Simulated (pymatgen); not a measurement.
# Reading strain from powder lines: LiTiPO₅

LiTiPO₅ (space group Pnma, No. 62), a = 7.401 Å, b = 6.375 Å and c = 7.235 Å. Kinematic patterns for Co Kα₁ radiation (1.7890 Å), computed for this cell and for copies with all axes scaled by −2.0 % and −1.0 %.

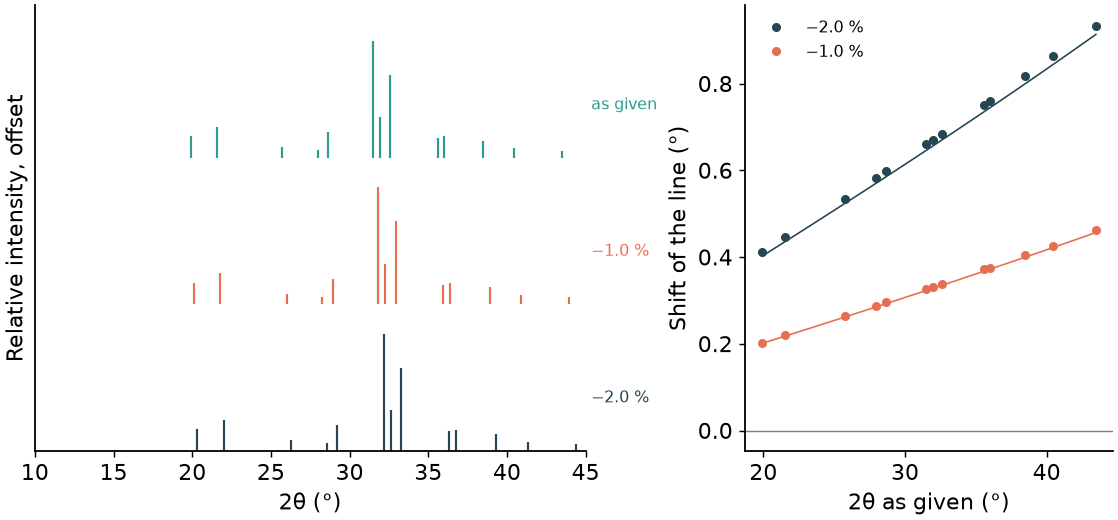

When every axis shrinks by 2.0 %, (101) at 19.91° moves by 0.41° and (220) at 43.48° by 0.93°. Differentiating Bragg's law gives Δ(2θ) = −2 tan θ · Δd/d (the curves on the right), so the same strain shifts lines at high angles most. That's why lattice constants are best taken from them.

Wall times of the underlying runs (pymatgen, X-ray powder pattern, LiTiPO5): 2 runs, 1.4 s each, on 1 thread of Arm Neoverse V2, shared host.
